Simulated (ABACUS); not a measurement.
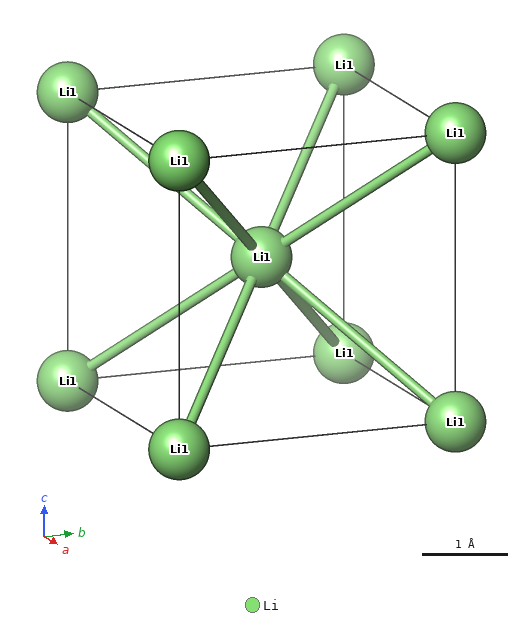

*The structure as given in the input (ball-and-stick view of the cell 2 times as large as that of the calculation, set on its symmetry axes, seen slightly off an axis; atoms are numbered from 1 in the order of the input).*

Near neighbours in the crystal (not all of them lie inside the picture): Li has 8 Li at 3.04 Å.

Band-structure run of Li (part 1 of 2)

- system: Li (Im-3m, 1 atom in the cell)
- method: Kohn-Sham DFT of a periodic cell, B86bPBE, PseudoDojo NC SR 0.5 PBE stringent, no spin polarisation (ABACUS 3.10.1)

The structure derives from an entry of the Crystallography Open Database.

**Input**
```python
"""ABACUS run from a structure file: ASE reads it, the script writes STRU, KPT and INPUT."""
import re
import subprocess
from ase.io import read
from ase.units import Bohr

atoms = read("POSCAR")
atoms = atoms[(-atoms.numbers).argsort(kind="stable")]  # ABACUS lists atoms element by element
pseudo = {'Li': 'Li.upf'}
orbital = {}
magmoms = None
kmesh = [9, 9, 9]
params = {
    'suffix': 'Li',
    'calculation': 'scf',
    'basis_type': 'pw',
    'pseudo_dir': './',
    'symmetry': 1,
    'dft_functional': 'GGA_X_B86_MGC+GGA_C_PBE',
    'ecutwfc': 97,
    'pseudo_rcut': 7,
    'nspin': 1,
    'nbands': 12,
    'ks_solver': 'dav',
    'smearing_method': 'fd',
    'smearing_sigma': 0.00367493,
    'scf_thr': 1e-08,
    'scf_nmax': 100,
    'mixing_type': 'broyden',
    'mixing_beta': 0.7,
    'cal_force': 1,
    'cal_stress': 1,
    'out_chg': 1,
    'kpar': 4,
}

symbols = atoms.get_chemical_symbols()
elements = list(dict.fromkeys(symbols))
lines = ["ATOMIC_SPECIES"] + [f"{e} {atoms.get_masses()[symbols.index(e)]:.4f} {pseudo[e]}" for e in elements]
if orbital:
    lines += ["", "NUMERICAL_ORBITAL"] + [orbital[e] for e in elements]
lines += ["", "LATTICE_CONSTANT", f"{1 / Bohr:.10f}", "", "LATTICE_VECTORS"]
lines += [" ".join(f"{x:.10f}" for x in v) for v in atoms.cell]
lines += ["", "ATOMIC_POSITIONS", "Direct"]
for e in elements:
    lines += ["", e, "0.0", str(symbols.count(e))]
    for i, p in enumerate(atoms.get_scaled_positions(wrap=False)):
        if symbols[i] == e:
            mag = "" if magmoms is None else " mag " + " ".join(str(x) for x in (magmoms[i] if isinstance(magmoms[i], list) else [magmoms[i]]))
            lines.append(" ".join(f"{x:.10f}" for x in p) + " 1 1 1" + mag)
open("STRU", "w").write("\n".join(lines) + "\n")
open("KPT", "w").write("K_POINTS\n0\nGamma\n%d %d %d 0 0 0\n" % tuple(kmesh))
open("INPUT", "w").write("INPUT_PARAMETERS\n" + "".join(f"{k:<20s}{v}\n" for k, v in params.items()))

done = subprocess.run(['mpirun', '-np', '4', 'abacus'])
if done.returncode:
    raise SystemExit(done.returncode)
log = open("OUT.Li/running_scf.log").read()
print("final energy (eV):", re.findall(r"FINAL_ETOT_IS (\S+)", log))
```

**File POSCAR**
```
Li
1.0
   -1.7546500000      1.7546500000      1.7546500000
    1.7546500000     -1.7546500000      1.7546500000
    1.7546500000      1.7546500000     -1.7546500000
Li
1
Direct
    0.0000000000      0.0000000000      0.0000000000
```

**File INPUT**
```
INPUT_PARAMETERS
suffix              Li
calculation         scf
basis_type          pw
pseudo_dir          ./
symmetry            1
dft_functional      GGA_X_B86_MGC+GGA_C_PBE
ecutwfc             97
pseudo_rcut         7
nspin               1
nbands              12
ks_solver           dav
smearing_method     fd
smearing_sigma      0.00367493
scf_thr             1e-08
scf_nmax            100
mixing_type         broyden
mixing_beta         0.7
cal_force           1
cal_stress          1
out_chg             1
kpar                4
```

**File STRU**
```
ATOMIC_SPECIES
Li 6.9400 Li.upf

LATTICE_CONSTANT
1.8897261258

LATTICE_VECTORS
-1.7546500000 1.7546500000 1.7546500000
1.7546500000 -1.7546500000 1.7546500000
1.7546500000 1.7546500000 -1.7546500000

ATOMIC_POSITIONS
Direct

Li
0.0
1
-0.0000000000 0.0000000000 0.0000000000 1 1 1
```

**File KPT**
```
K_POINTS
0
Gamma
9 9 9 0 0 0
```

Run as:
```bash
OMP_NUM_THREADS=1 python run_abacus.py > log
```

**Output**
```
ABACUS v3.10.1

               Atomic-orbital Based Ab-initio Computation at UStc

 ------------------------------------------------------------------------------------

 READING GENERAL INFORMATION
                           global_out_dir = OUT.Li/
                           global_in_card = INPUT
                               pseudo_dir = ./
                              orbital_dir =
                                    DSIZE = 4
                                    GSIZE = 1

 READING UNITCELL INFORMATION
                                    ntype = 1
                  lattice constant (Bohr) = 1.88973
              lattice constant (Angstrom) = 1

 READING ATOM TYPE 1
                               atom label = Li
                      L=0, number of zeta = 1
                      L=1, number of zeta = 1
                      L=2, number of zeta = 1
             number of atom for this type = 1

                        TOTAL ATOM NUMBER = 1
DIRECT COORDINATES
    atom                   x                   y                   z     mag                  vx                  vy                  vz
taud_Li1            0.0000000000        0.0000000000        0.0000000000  0.0000        0.0000000000        0.0000000000        0.0000000000

                          Volume (Bohr^3) = 145.824
                             Volume (A^3) = 21.6088

 Lattice vectors: (Cartesian coordinate: in unit of a_0)
             -1.75465            +1.75465            +1.75465
             +1.75465            -1.75465            +1.75465
             +1.75465            +1.75465            -1.75465
 Reciprocal vectors: (Cartesian coordinate: in unit of 2 pi/a_0)
                   +0           +0.284957           +0.284957
            +0.284957                  +0           +0.284957
            +0.284957           +0.284957                  +0
 The esolver type has been set to : ksdft_pw

                PAO radial cut off (Bohr) = 7

 Read in pseudopotential file is Li.upf
                     pseudopotential type = NC
          exchange-correlation functional = PBE
                 nonlocal core correction = 0
                        valence electrons = 3
                                     lmax = 1
                           number of zeta = 2
                     number of projectors = 4
                           L of projector = 0
                           L of projector = 0
                           L of projector = 1
                           L of projector = 1
 XC functional updated to : GGA_X_B86_MGC+GGA_C_PBE
          exchange-correlation functional = GGA_X_B86_MGC+GGA_C_PBE
     initial pseudo atomic orbital number = 2

 SETUP THE ELECTRONS NUMBER
            electron number of element Li = 3
      total electron number of element Li = 3
            AUTOSET number of electrons:  = 3
                           occupied bands = 2
                                   NBANDS = 12
                                   NLOCAL = 9

%%%%%%%%%%%%%%%%%%%%%%%%%%%%%%%%%%%%%%%%%%%%%%%%%%%%%%%%%%%%%%%%%%%%%%%%%%%%%%%%%%%%%%%%%%%%%%%%%%%%%%%%%%
 Warning: the number of valence electrons in pseudopotential > 1 for Li: [He] 2s1
 Pseudopotentials with additional electrons can yield (more) accurate outcomes, but may be less efficient.
 If you're confident that your chosen pseudopotential is appropriate, you can safely ignore this warning.
%%%%%%%%%%%%%%%%%%%%%%%%%%%%%%%%%%%%%%%%%%%%%%%%%%%%%%%%%%%%%%%%%%%%%%%%%%%%%%%%%%%%%%%%%%%%%%%%%%%%%%%%%%

 SETUP THE PLANE WAVE BASIS
 energy cutoff for charge/potential (unit:Ry) = 388
            fft grid for charge/potential = [ 40, 40, 40 ]
                        fft grid division = [ 1, 1, 1 ]
        big fft grid for charge/potential = [ 40, 40, 40 ]
                                     nbxx = 64000
                                     nrxx = 64000

 SETUP PLANE WAVES FOR CHARGE/POTENTIAL
                    number of plane waves = 18781
                         number of sticks = 957

 PARALLEL PW FOR CHARGE/POTENTIAL
     PROC   COLUMNS(POT)             PW
        1            957          18781
 --------------- sum -------------------
        1            957          18781
                            number of |g| = 201
                                  max |g| = 35.0786
                                  min |g| = 0

----------- Double Check Mixing Parameters Begin ------------
mixing_type: broyden
mixing_beta: 0.7
mixing_gg0: 1
mixing_gg0_min: 0.1
mixing_ndim: 8
----------- Double Check Mixing Parameters End ------------

 LATTICE VECTORS: (CARTESIAN COORDINATE: IN UNIT OF A0)
             -1.75465            +1.75465            +1.75465
             +1.75465            -1.75465            +1.75465
             +1.75465            +1.75465            -1.75465
                       right hand lattice = 1
                                   NORM_A = 3.03914
                                   NORM_B = 3.03914
                                   NORM_C = 3.03914
                           ALPHA (DEGREE) = 109.471
                           BETA  (DEGREE) = 109.471
                           GAMMA (DEGREE) = 109.471

 The lattice vectors have been changed (STRU_SIMPLE.cif)

(for optimal symmetric configuration:)
                             BRAVAIS TYPE = 2
                     BRAVAIS LATTICE NAME = 02. Cubic I (body-centered)
                                    ibrav = 2
                                    IBRAV = 2
                                  BRAVAIS = BODY CENTERED CUBIC
                       LATTICE CONSTANT A = 3.5093
Original cell was already a primitive cell.
                        ROTATION MATRICES = 48
              PURE POINT GROUP OPERATIONS = 48
                   SPACE GROUP OPERATIONS = 48
                              POINT GROUP = O_h
               POINT GROUP IN SPACE GROUP = O_h

 SETUP K-POINTS
                                    nspin = 1
                   Input type of k points = Monkhorst-Pack(Gamma)
                                   nkstot = 729
                       right hand lattice = 1
(for reciprocal lattice: )
                             BRAVAIS TYPE = 3
                     BRAVAIS LATTICE NAME = 03. Cubic F (face-centered)
                                    ibrav = 3
                       right hand lattice = 1
(for k-lattice: )
                             BRAVAIS TYPE = 3
                     BRAVAIS LATTICE NAME = 03. Cubic F (face-centered)
                                    ibrav = 3
                       right hand lattice = 1
                        ROTATION MATRICES = 48
                               nkstot_ibz = 35
K-POINTS REDUCTION ACCORDING TO SYMMETRY
     IBZ    DIRECT_X    DIRECT_Y    DIRECT_Z  WEIGHT  ibz2bz
       1  0.00000000  0.00000000  0.00000000  0.0014       0
       2 -0.11111111  0.11111111  0.00000000  0.0165       1
       3 -0.22222222  0.22222222  0.00000000  0.0165       2
       4 -0.33333333  0.33333333  0.00000000  0.0165       3
       5 -0.44444444  0.44444444  0.00000000  0.0165       4
       6 -0.22222222  0.11111111  0.11111111  0.0329      10
       7 -0.11111111 -0.22222222  0.33333333  0.0658      11
       8 -0.44444444  0.33333333  0.11111111  0.0658      12
       9  0.44444444  0.44444444  0.11111111  0.0329      13
      10 -0.22222222 -0.22222222  0.44444444  0.0329      20
      11  0.44444444  0.33333333  0.22222222  0.0658      21
      12  0.33333333  0.33333333  0.33333333  0.0110      30
      13 -0.11111111 -0.11111111  0.33333333  0.0110      91
      14 -0.11111111 -0.22222222  0.44444444  0.0329      92
      15  0.44444444  0.33333333  0.11111111  0.0329      93
      16 -0.11111111  0.11111111  0.11111111  0.0082      98
      17  0.44444444  0.22222222  0.22222222  0.0329     101
      18  0.33333333  0.33333333  0.22222222  0.0329     102
      19 -0.22222222  0.22222222  0.11111111  0.0329     106
      20 -0.33333333  0.33333333  0.11111111  0.0329     114
      21 -0.33333333  0.22222222  0.22222222  0.0329     115
      22 -0.44444444  0.44444444  0.11111111  0.0329     122
      23 -0.44444444  0.33333333  0.22222222  0.0658     123
      24  0.44444444  0.44444444  0.22222222  0.0329     131
      25  0.44444444  0.33333333  0.33333333  0.0329     132
      26  0.22222222  0.22222222  0.33333333  0.0110     182
      27 -0.22222222  0.22222222  0.22222222  0.0082     187
      28 -0.33333333  0.33333333  0.22222222  0.0329     195
      29 -0.44444444  0.44444444  0.22222222  0.0329     203
      30 -0.44444444  0.33333333  0.33333333  0.0329     204
[... 5 further k points ...]

                               nkstot now = 35
[... K-POINTS DIRECT COORDINATES: 35 rows ...]

           k-point number in this process = 9
       minimum distributed K point number = 8
[... stars of the k points ...]

[... K-POINTS CARTESIAN COORDINATES: 9 rows ...]

[... K-POINTS DIRECT COORDINATES: 9 rows ...]

 SETUP PLANE WAVES FOR WAVE FUNCTIONS
     energy cutoff for wavefunc (unit:Ry) = 97
              fft grid for wave functions = [ 40, 40, 40 ]
                    number of plane waves = 3319
                         number of sticks = 303

 PARALLEL PW FOR WAVE FUNCTIONS
     PROC   COLUMNS(POT)             PW
        1            303           3319
 --------------- sum -------------------
        1            303           3319
```
